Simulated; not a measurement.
# Charge state +1 of H_F in KF (Fm-3m)

Aim: the structure, spin and electronic states of H_F in KF (Fm-3m) with charge +1. The model is a cell of 54 host atoms with 1 F taken out and 1 H put in.

Program: an electronic-structure code. Level of theory: plane-wave PAW DFT, PBEsol; relaxation and single points of a defect supercell at fixed charge in a uniform background. Results are calculated unless marked as measured.

## Step 1: Starting point

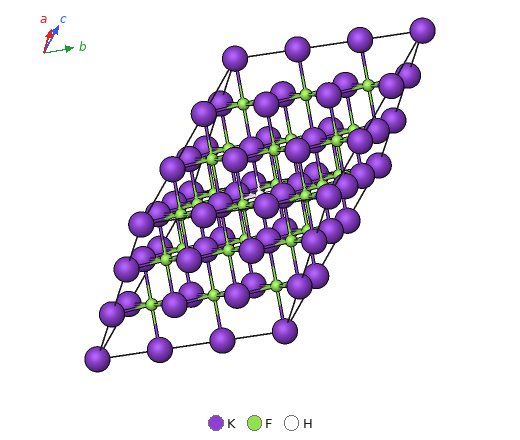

The starting structure, seen from a free direction (potassium purple, fluorine green, hydrogen white). Bonds to atoms that aren't drawn are left out. Some periodic images of atoms are drawn too.

The cell holds 54 atoms: 27 K, 26 F and 1 H. Cell: a = 11.262 Å, b = 11.262 Å, c = 11.262 Å, α = 60.0°, β = 60.0°, γ = 60.0°. It derives from KF (space group Fm-3m). Nearest the centre at fractional (0.500, 0.500, 0.500): H28 at 0.00 Å, K29 at 2.65 Å, K35 at 2.65 Å, K51 at 2.65 Å, K47 at 2.65 Å, K45 at 2.65 Å, K33 at 2.65 Å, F12 at 3.75 Å. The cell carries charge +1.

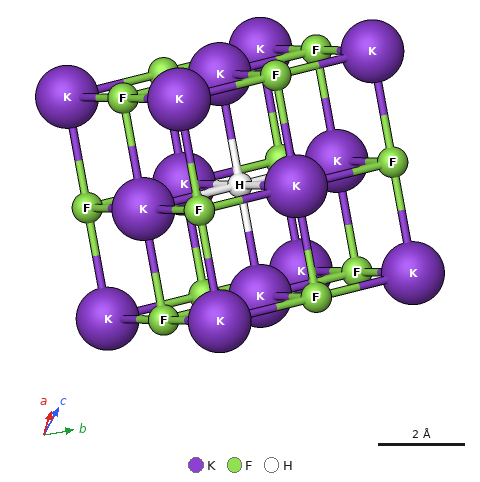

The atoms within 5 Å of the centre.

As a file:

```xyz
54
Lattice="0.0000 7.9632 7.9632 7.9632 0.0000 7.9632 7.9632 7.9632 0.0000" Properties=species:S:1:pos:R:3 pbc="T T T"
K     0.0000    0.0000    0.0000
F     2.6544    2.6544    2.6544
K     2.6544    2.6544    0.0000
F     5.3088    5.3088    2.6544
K     5.3088    5.3088    0.0000
F     7.9632    7.9632    2.6544
K     2.6544    0.0000    2.6544
F     5.3088    2.6544    5.3088
K     5.3088    2.6544    2.6544
F     7.9632    5.3088    5.3088
K     7.9632    5.3088    2.6544
F    10.6177    7.9632    5.3088
K     5.3088    0.0000    5.3088
F     7.9632    2.6544    7.9632
K     7.9632    2.6544    5.3088
F    10.6177    5.3088    7.9632
K    10.6177    5.3088    5.3088
F    13.2721    7.9632    7.9632
K     0.0000    2.6544    2.6544
F     2.6544    5.3088    5.3088
K     2.6544    5.3088    2.6544
F     5.3088    7.9632    5.3088
K     5.3088    7.9632    2.6544
F     7.9632   10.6177    5.3088
K     2.6544    2.6544    5.3088
F     5.3088    5.3088    7.9632
K     5.3088    5.3088    5.3088
H     7.9632    7.9632    7.9632
K     7.9632    7.9632    5.3088
F    10.6177   10.6177    7.9632
K     5.3088    2.6544    7.9632
F     7.9632    5.3088   10.6177
K     7.9632    5.3088    7.9632
F    10.6177    7.9632   10.6177
K    10.6177    7.9632    7.9632
F    13.2721   10.6177   10.6177
K     0.0000    5.3088    5.3088
F     2.6544    7.9632    7.9632
K     2.6544    7.9632    5.3088
F     5.3088   10.6177    7.9632
K     5.3088   10.6177    5.3088
F     7.9632   13.2721    7.9632
K     2.6544    5.3088    7.9632
F     5.3088    7.9632   10.6177
K     5.3088    7.9632    7.9632
F     7.9632   10.6177   10.6177
K     7.9632   10.6177    7.9632
F    10.6177   13.2721   10.6177
K     5.3088    5.3088   10.6177
F     7.9632    7.9632   13.2721
K     7.9632    7.9632   10.6177
F    10.6177   10.6177   13.2721
K    10.6177   10.6177   10.6177
F    13.2721   13.2721   13.2721
```

Known beforehand: the electronic dielectric constant, 2.02, and the static one, 6.21, from a response run on this crystal (DFPT, PBEsol) at that run's own cell.

The cell's shortest repeat is 11.3 Å.

The total moment is held at 1 μB.

## Step 2: Geometry, PBEsol

Each atom starts 0.05 Å or so off its site in a random direction: a symmetric start keeps its symmetry, and would miss off-centre moves and Jahn–Teller distortions. Forces are taken at one point at (¼, ¼, ¼). The cell holds 1 electron fewer than the neutral one, with a uniform background that keeps it neutral on the whole. The electron count is odd, so at least one spin is unpaired; this run locks the moment at 1 μB.

qp1_M1.relax/input.yaml reads:

```yaml
crystal:
  lattice:
    - [0.0, 2.6544134, 2.6544134]
    - [2.6544134, 0.0, 2.6544134]
    - [2.6544134, 2.6544134, 0.0]
  atoms:
    - { symbol: K, position: [0.0, 0.0, 0.0] }
    - { symbol: F, position: [0.5, 0.5, 0.5] }
  supercell: [3, 3, 3]
  defects: [{ substitution: { at: 27, symbol: H } }]
total_charge: 1
basis:
  ecutwfc: 420
  xc_grid: 2
hamiltonian:
  xc: pbesol
  pseudopotentials: { kind: paw, paw: { folder: soft_1 }, xc_functional: pbe }
kpoints:
  mp_grid: { grid: [1, 1, 1], shift: [0.25, 0.25, 0.25] }
magnetization:
  spin_polarized: true
  initial_magnetization: 1
  spin_locking: { lock_magnetization: hard }
scf:
  occupations: { method: fixed }
  max_iter: 100
output:
  forces: true
  charged_corrections: { epsilon: 2.02, static_epsilon: 6.21 }
relax:
  f_tol: 0.02
  max_steps: 80
  random_displacement: { amplitude: 0.05, seed: 1192 }
checkpoint:
  write: "../qp1_M1.relax.run"
  compress: false
  write_wavefunctions: true
  write_every: 100000
```

Command:

```
dft run input.yaml --threads 4 --pin off --max-ram 7536MiB --backend cpu --events-out ev --progress --plain --runs-dir out
```

Numbers of over 12 decimals in the logs are rounded to 6 here.

Log:

```text
[... repeated set-up lines and file paths are left out, and long positions are rounded to six places ...]
Engine: dft, x86_64-unknown-linux-gnu
Pseudopotentials: kind: paw
Pseudopotential: K, paw, valence charge 9, recommended cutoff 420 eV (normal), soft_1/K.paw
Pseudopotential: F, paw, valence charge 7, recommended cutoff 420 eV (normal), soft_1/F.paw
Pseudopotential: H, paw, valence charge 1, recommended cutoff 420 eV (normal), soft_1/H.paw
Functional definition: PBEsol
  exchange = pbesol_x
  correlation = pbesol_c
Crystal: 54 atoms, lattice volume = 1009.949 Å³
Basis set: ecut = 420 eV, 19795 PW (Γ), exchange–correlation on 160×160×160 points (8 copies of the dense FFT grid, shifted against one another)
Bands: 267, of which v1, the nominal top of the filled ones, is band 213 counted from 1 (212 counted from 0)
Symmetry: 1 space group operations
k-points: 1
Non-local potential: K, projectors of the file, l = 0: 3, l = 1: 2, l = 2: 2
Non-local potential: F, projectors of the file, l = 0: 2, l = 1: 2, l = 2: 1
Non-local potential: H, projectors of the file, l = 0: 2, l = 1: 1
PAW form: soft (Blöchl's): semilocal exchange-correlation on the pseudo side does not see the compensation charge
PAW frozen core: K, regenerated for the run's functional, and the local potential with it (the file was generated under x = pbe(κ = 0.804, μ = 0.219515), c = pbe(β = 0.066725))
PAW frozen core: F, regenerated for the run's functional, and the local potential with it (the file was generated under x = pbe(κ = 0.804, μ = 0.219515), c = pbe(β = 0.066725))
PAW one-centre angular grid: K, 110 points (default); XC on 64 Gauss nodes
PAW one-centre angular grid: F, 110 points (default); XC on 64 Gauss nodes
PAW one-centre angular grid: H, 110 points (default); XC on 64 Gauss nodes
Initial density: superposition of atomic densities (chi_scale 0.1, normalization cell, long waves kept (reshape's long-wave potential 0.44 eV rms))
Starting moments: Σ|m| = 1 μB on 54 of 54 sites
Initial wavefunctions: pseudopotential atomic-orbital guess
Functional: x = pbesol(κ = 0.804, μ = 0.123457), c = pbesol(β = 0.046)
SCF iter   1: F=—  HF=-61926.990883 eV  |F-HF|=—  |Δ(HF+E_count)|=         —  Δρ=1.09e-1 (↑1.06e-1 ↓1.09e-1)  dr2=4.24e2  dr2_m=2.10e-1  M=1.000 μB ∫|m|=1.074 μB  β_m=0.30  ethr=3.10e-3  ⟨swp⟩=5.0  Hψ=1536  notcnv=0  defer=102
preconditioner: auto → Resta (q_TF=auto, 2.362 Å⁻¹)  ε∞=3.2  [insulator: Δε(μ)=0.038 eV  Ē_g=15.049 eV  n_scr=228 (ndim 8)  ℏωp=22.5 eV  f_vac=0.000  ε∞_Penn≈3.2]
spin=Collinear: Resta preconditioning applied to the charge; magnetization (m = ρ↑ − ρ↓) channel mixes plain (no charge-response kernel on spin).
SCF iter   2: F=—  HF=-61838.519151 eV  |F-HF|=—  |Δ(HF+E_count)|=    8.85e1  Δρ=2.43e-2 (↑1.99e-2 ↓2.43e-2)  dr2=2.80e1  dr2_m=3.25e-1  M=1.000 μB ∫|m|=1.080 μB  β_m=0.32  ethr=3.10e-3  ⟨swp⟩=4.0  Hψ=1175  notcnv=0  defer=100
SCF iter   3: F=—  HF=-61832.789865 eV  |F-HF|=—  |Δ(HF+E_count)|=    5.73e0  Δρ=1.75e-2 (↑1.32e-2 ↓1.75e-2)  dr2=1.18e1  dr2_m=2.24e-1  M=1.000 μB ∫|m|=1.096 μB  β_m=0.46  ethr=3.10e-3  ⟨swp⟩=2.5  Hψ=974  notcnv=0  defer=101
SCF iter   4: F=—  HF=-61831.538284 eV  |F-HF|=—  |Δ(HF+E_count)|=    1.25e0  Δρ=1.58e-2 (↑8.17e-3 ↓1.58e-2)  dr2=5.48e0  dr2_m=4.01e-1  M=1.000 μB ∫|m|=1.151 μB  β_m=0.48  ethr=2.77e-3  ⟨swp⟩=2.0  Hψ=898  notcnv=0  defer=102
SCF iter   5: F=—  HF=-61831.000790 eV  |F-HF|=—  |Δ(HF+E_count)|=   5.37e-1  Δρ=9.20e-3 (↑4.44e-3 ↓9.20e-3)  dr2=1.70e0  dr2_m=1.78e-1  M=1.000 μB ∫|m|=1.110 μB  β_m=0.69  ethr=1.29e-3  ⟨swp⟩=2.5  Hψ=880  notcnv=0  defer=103
SCF iter   6: F=—  HF=-61831.124973 eV  |F-HF|=—  |Δ(HF+E_count)|=   1.24e-1  Δρ=4.48e-3 (↑2.46e-3 ↓4.48e-3)  dr2=4.13e-1  dr2_m=2.95e-2  M=1.000 μB ∫|m|=1.073 μB  β_m=0.65  ethr=4.01e-4  ⟨swp⟩=2.5  Hψ=910  notcnv=0  defer=103
SCF iter   7: F=—  HF=-61831.109963 eV  |F-HF|=—  |Δ(HF+E_count)|=   1.50e-2  Δρ=1.94e-3 (↑1.13e-3 ↓1.94e-3)  dr2=1.00e-1  dr2_m=9.02e-3  M=1.000 μB ∫|m|=1.056 μB  β_m=0.70  ethr=9.71e-5  ⟨swp⟩=3.0  Hψ=849  notcnv=0  defer=105
SCF iter   8: F=—  HF=-61831.119505 eV  |F-HF|=—  |Δ(HF+E_count)|=   9.54e-3  Δρ=7.72e-4 (↑4.08e-4 ↓7.72e-4)  dr2=1.40e-2  dr2_m=8.22e-4  M=1.000 μB ∫|m|=1.041 μB  β_m=0.73  ethr=2.36e-5  ⟨swp⟩=3.5  Hψ=786  notcnv=0  defer=105
SCF iter   9: F=—  HF=-61831.120041 eV  |F-HF|=—  |Δ(HF+E_count)|=   5.37e-4  Δρ=6.45e-4 (↑2.91e-4 ↓6.45e-4)  dr2=6.40e-3  dr2_m=5.69e-4  M=1.000 μB ∫|m|=1.039 μB  β_m=0.62  ethr=3.30e-6  ⟨swp⟩=2.0  Hψ=928  notcnv=0  defer=105
SCF iter  10: F=—  HF=-61831.120719 eV  |F-HF|=—  |Δ(HF+E_count)|=   6.78e-4  Δρ=2.48e-4 (↑1.08e-4 ↓2.48e-4)  dr2=1.13e-3  dr2_m=1.41e-4  M=1.000 μB ∫|m|=1.037 μB  β_m=0.72  ethr=1.50e-6  ⟨swp⟩=2.0  Hψ=787  notcnv=0  defer=105
SCF iter  11: F=—  HF=-61831.120753 eV  |F-HF|=—  |Δ(HF+E_count)|=   3.42e-5  Δρ=1.58e-4 (↑1.05e-4 ↓1.58e-4)  dr2=4.52e-4  dr2_m=2.13e-5  M=1.000 μB ∫|m|=1.037 μB  β_m=0.64  ethr=2.66e-7  ⟨swp⟩=2.5  Hψ=803  notcnv=0  defer=105
SCF iter  12: F=—  HF=-61831.120700 eV  |F-HF|=—  |Δ(HF+E_count)|=   5.33e-5  Δρ=8.06e-5 (↑4.19e-5 ↓8.06e-5)  dr2=1.25e-4  dr2_m=8.24e-6  M=1.000 μB ∫|m|=1.037 μB  β_m=0.62  ethr=1.06e-7  ⟨swp⟩=2.5  Hψ=799  notcnv=0  defer=105
SCF iter  13: F=—  HF=-61831.120689 eV  |F-HF|=—  |Δ(HF+E_count)|=   1.03e-5  Δρ=3.17e-5 (↑1.86e-5 ↓3.17e-5)  dr2=2.91e-5  dr2_m=2.44e-6  M=1.000 μB ∫|m|=1.037 μB  β_m=0.66  ethr=2.94e-8  ⟨swp⟩=2.0  Hψ=786  notcnv=0  defer=105
SCF iter  14: F=-61831.120691 eV  HF=-61831.120693 eV  |F-HF|=2.67e-6  |Δ(HF+E_count)|=   4.05e-6  Δρ=1.28e-5 (↑9.98e-6 ↓1.28e-5)  dr2=4.95e-6  dr2_m=6.57e-8  M=1.000 μB ∫|m|=1.037 μB  ethr=2.35e-9  ⟨swp⟩=3.0  Hψ=1319  notcnv=0
SCF 1 converged in 14 iterations: F = -61831.120691 eV  dr2 = 4.95e-6
  greatest PAW one-centre occupation: 0.987 electrons in one spin orbital (limit 2), on the K atom at site 34 (counted from 0), in its partial waves of l = 0
relax step   1: F+E_penalty+E_count = -61831.12069065 eV  Δ(F+E_penalty+E_count) = +0.000e0 eV  max|allowed force component| = 8.200e-1 eV/Å  Δτ_max = 0.0000 Å  (14 SCF iters, dr2 threshold 1.00e-5 eV, accepted)
[... the SCF cycles and remarks between the steps are left out from here to the last step ...]
relax step   2: F+E_penalty+E_count = -61831.92340512 eV  Δ(F+E_penalty+E_count) = -8.027e-1 eV  max|allowed force component| = 1.425e-1 eV/Å  Δτ_max = 0.1949 Å  (8 SCF iters, dr2 threshold 4.20e-5 eV, accepted)
relax step   3: F+E_penalty+E_count = -61831.97800210 eV  Δ(F+E_penalty+E_count) = -5.460e-2 eV  max|allowed force component| = 4.945e-2 eV/Å  Δτ_max = 0.0606 Å  (7 SCF iters, dr2 threshold 1.27e-6 eV, accepted)
SCF iter   1: F=—  HF=-61831.982814 eV  |F-HF|=—  |Δ(HF+E_count)|=         —  Δρ=1.05e-3 (↑1.05e-3 ↓1.02e-3)  dr2=2.83e-2  dr2_m=8.18e-4  M=1.000 μB ∫|m|=1.023 μB  β_m=0.30  ethr=1.02e-4  ⟨swp⟩=4.5  Hψ=1073  notcnv=0  defer=105
SCF iter   2: F=—  HF=-61831.979786 eV  |F-HF|=—  |Δ(HF+E_count)|=   3.03e-3  Δρ=6.92e-4 (↑6.92e-4 ↓6.64e-4)  dr2=1.15e-2  dr2_m=4.30e-4  M=1.000 μB ∫|m|=1.022 μB  β_m=0.56  ethr=6.65e-6  ⟨swp⟩=2.5  Hψ=811  notcnv=0  defer=105
SCF iter   3: F=—  HF=-61831.983055 eV  |F-HF|=—  |Δ(HF+E_count)|=   3.27e-3  Δρ=1.13e-4 (↑1.13e-4 ↓1.08e-4)  dr2=1.99e-4  dr2_m=1.59e-5  M=1.000 μB ∫|m|=1.022 μB  β_m=0.71  ethr=2.70e-6  ⟨swp⟩=3.0  Hψ=774  notcnv=0  defer=105
SCF iter   4: F=—  HF=-61831.983726 eV  |F-HF|=—  |Δ(HF+E_count)|=   6.71e-4  Δρ=4.89e-5 (↑4.89e-5 ↓4.86e-5)  dr2=6.59e-5  dr2_m=1.13e-6  M=1.000 μB ∫|m|=1.022 μB  β_m=0.65  ethr=4.67e-8  ⟨swp⟩=2.5  Hψ=939  notcnv=0  defer=103
SCF iter   5: F=—  HF=-61831.985197 eV  |F-HF|=—  |Δ(HF+E_count)|=   1.47e-3  Δρ=1.62e-5 (↑1.33e-5 ↓1.62e-5)  dr2=1.31e-5  dr2_m=6.02e-7  M=1.000 μB ∫|m|=1.022 μB  β_m=0.82  ethr=1.55e-8  ⟨swp⟩=2.0  Hψ=857  notcnv=0  defer=103
SCF iter   6: F=—  HF=-61831.985217 eV  |F-HF|=—  |Δ(HF+E_count)|=   2.00e-5  Δρ=6.16e-6 (↑6.16e-6 ↓5.57e-6)  dr2=1.83e-6  dr2_m=1.30e-7  M=1.000 μB ∫|m|=1.022 μB  β_m=0.91  ethr=3.09e-9  ⟨swp⟩=3.0  Hψ=810  notcnv=0  defer=103
SCF iter   7: F=—  HF=-61831.985221 eV  |F-HF|=—  |Δ(HF+E_count)|=   3.53e-6  Δρ=2.64e-6 (↑2.64e-6 ↓2.18e-6)  dr2=2.01e-7  dr2_m=7.39e-9  M=1.000 μB ∫|m|=1.022 μB  β_m=0.94  ethr=4.31e-10  ⟨swp⟩=3.0  Hψ=850  notcnv=0  defer=103
SCF iter   8: F=—  HF=-61831.985221 eV  |F-HF|=—  |Δ(HF+E_count)|=   1.44e-7  Δρ=2.08e-6 (↑2.07e-6 ↓2.08e-6)  dr2=1.06e-7  dr2_m=1.40e-10  M=1.000 μB ∫|m|=1.022 μB  β_m=0.80  ethr=2.35e-11  ⟨swp⟩=4.0  Hψ=1394  notcnv=0
SCF iter   9: F=-61831.985221 eV  HF=-61831.985221 eV  |F-HF|=5.79e-9  |Δ(HF+E_count)|=   1.61e-8  Δρ=6.14e-7 (↑6.02e-7 ↓6.14e-7)  dr2=9.92e-9  dr2_m=7.49e-11  M=1.000 μB ∫|m|=1.022 μB  ethr=2.35e-11  ⟨swp⟩=3.0  Hψ=1330  notcnv=0
SCF 4 converged in 9 iterations: F = -61831.985221 eV  dr2 = 9.92e-9
relax step   4: F+E_penalty+E_count = -61831.98522107 eV  Δ(F+E_penalty+E_count) = -7.219e-3 eV  max|allowed force component| = 3.182e-3 eV/Å  Δτ_max = 0.0198 Å  (9 SCF iters, accepted)
NSCF: frozen V_eff on 1 k-points
the search or the solves at the SCF's close seem to have found levels that the self-consistency loop had missed (the run counts 2). By its estimate they hold under 1e-12 electrons; where the run keeps them, the occupations were computed again with them
SCF converged after 9 iterations
Stability checked in part: among states of this total moment the steps that led to this state did not find it unstable. No probe was made; neither looks for a lower state of another moment (fixed_total_moment; see scf.lower_state_search)
Magnetization: 1.0000 μB (213.0000 up, 212.0000 down)
Absolute magnetization: 1.0222 μB (∫|ρ↑−ρ↓|, with the PAW one-centre terms)
Spin contamination: 0.0008 ħ² per cell (⟨S²⟩ above its minimum at these occupations)
Per-site moments (μB) at R_I (Å): [(0.000138374, 1.081410), (-6.048332130653098e-8, 1.091864), (1.4687194786606012e-5, 1.092006), [... 51 left out ...]
Free energy (F): -61831.985221 eV
Harris-Foulkes:  -61831.985221 eV  (|F-HF|=5.79e-9)
Internal energy: -61831.985221 eV  (E = F + TS)
E sigma→0 (E₀):  -61831.985221 eV
Fermi energy:    1.509102 (↑ 1.508495, ↓ 1.509102) eV
--- Per-component energies (eV) ---
  E_band       = -3296.081637
  E_kinetic    = 12042.441435
  E_local      = -29842.955653  (includes V_loc(G=0)·N_el)
  E_nonlocal   = 2636.340396
  E_hartree    = 10786.768122
  E_xc         = -5616.037855
  E_vxc        = -7020.734813  (∫ρ·V_xc dr)
  E_paw        = -25717.549530  (= ΣΔE_a)
  E_vpaw       = -2684.725642  (= ΣTr[D̂ρ^β])
  E_aug_tail   = 0.017243  (compensation charges beyond the density's cutoff)
  E_ewald      = -26125.025791
  E_core_change = 4.016412  (= ΣΔE_core)
  E_smearing   = -0.000000  (= −TS)
  E_closure    = -0.000000  (closes the sum)
  E_deformation_potential = 12.996011  (in the stress; not in F)
  Σ components = -61831.985221   (vs F -61831.985221, Δ=0.00e0)
--- Forces (eV/Å), atoms counted from 1 ---
  atom   1  K      0.00002066    -0.00055321     0.00042135
  atom   2  F      0.00056816     0.00072925     0.00080823
  [... 9 atoms left out ...]
  atom  12  F     -0.00067196    -0.00082694    -0.00032640
  [... 15 atoms left out ...]
  atom  28  H     -0.00318261     0.00068767     0.00028553
  atom  29  K      0.00002713    -0.00026970     0.00051208
  atom  30  F      0.00080505     0.00133147    -0.00007583
  [... 1 atom left out ...]
  atom  32  F     -0.00077064    -0.00101604    -0.00027009
  atom  33  K     -0.00039583    -0.00098881     0.00007088
  [... 1 atom left out ...]
  atom  35  K      0.00143809     0.00143120    -0.00070063
  [... 9 atoms left out ...]
  atom  45  K      0.00073676     0.00116180     0.00121205
  [... 1 atom left out ...]
  atom  47  K      0.00054997     0.00108521     0.00041210
  [... 3 atoms left out ...]
  atom  51  K      0.00000985    -0.00056152     0.00029454
  [... 3 atoms left out ...]
  max |Σ_I F_I| component: 3.06e-5 eV/Å
--- Charged-cell corrections in eV (Makov–Payne, q = +1.000 e, ε = 6.210) ---
  F (periodic)     = -61831.985221  (uncorrected; the corrections below are reported, never added to it)
  E_corr1          = +0.333762  (monopole, q²α_M/2εL)
  F Makov-Payne    = -61831.651459  (F + E_corr1; no measured alignment; for a localised charge, not one spread in a band: unchecked)
  no potential alignment in this run, which stands beside a crystal: run the host's input off dft write-host-input, and read the two finished runs by dft place-levels (neither reads a slab, a wire or a sheet, whose cell leaves a vacuum)
--- Band table (eV) ---
  k-point 0 ↑: bands = ["-24.5710", "-24.5521", "-24.5501", "-24.5499", [... 259 left out ...] "11.9409", "11.9411", "11.9460", "12.0945"]
  k-point 0 ↓: bands = ["-24.5659", "-24.5471", "-24.5451", "-24.5449", [... 259 left out ...] "11.9626", "11.9628", "12.0716", "12.1182"]
--- Relaxed structure (4 steps of the walk, 4 accepted, 0 SCFs on fresh bases) ---
  F+E_penalty+E_count = -61831.98522107 eV   max|allowed force component| = 3.182e-3 eV/Å
  atoms:
    - { symbol: K, position: [0.000228, 0.000406, -0.000238] }
    - { symbol: F, position: [0.166512, 0.166631, 0.165887] }
    [... 9 atoms left out ...]
    - { symbol: F, position: [0.173119, 0.500506, 0.826857] }
    [... 15 atoms left out ...]
    - { symbol: H, position: [0.499240, 0.501198, 0.500377] }
    - { symbol: K, position: [0.320702, 0.321034, 0.679281] }
    - { symbol: F, position: [0.500270, 0.500504, 0.826599] }
    [... 1 atom left out ...]
    - { symbol: F, position: [0.500301, 0.827529, 0.172683] }
    - { symbol: K, position: [0.320828, 0.679940, 0.320285] }
    [... 1 atom left out ...]
    - { symbol: K, position: [0.320703, 0.680022, 0.679092] }
    [... 9 atoms left out ...]
    - { symbol: K, position: [0.679506, 0.321081, 0.320355] }
    [... 1 atom left out ...]
    - { symbol: K, position: [0.679667, 0.321040, 0.679024] }
    [... 3 atoms left out ...]
    - { symbol: K, position: [0.679718, 0.679772, 0.320356] }
    [... 3 atoms left out ...]
```

The job ended after 1.9 min (4 threads of Intel Xeon Platinum 8259CL at 2.50GHz (Skylake/Cascade Lake), shared host; peak memory 3 GiB; 7.3 min of CPU time).

(Part 1 of 2 ends here.)

[Logs are printed without paths, hosts, clocks, repeated set-up lines and the standing remarks that a program may print on its own settings, such as how far it seeks lower states.]

[Hosts, paths, dates, database ids (printed as entryN), source tags and the programs' standing remarks are cut or masked in the printed files.]

[A defect's name tells the site on which it was built; relaxed atoms can leave that site.]

[For some hosts the program warned that the k-mesh of the response run may be too coarse for force constants and the static dielectric constant; such warnings are not shown here.]
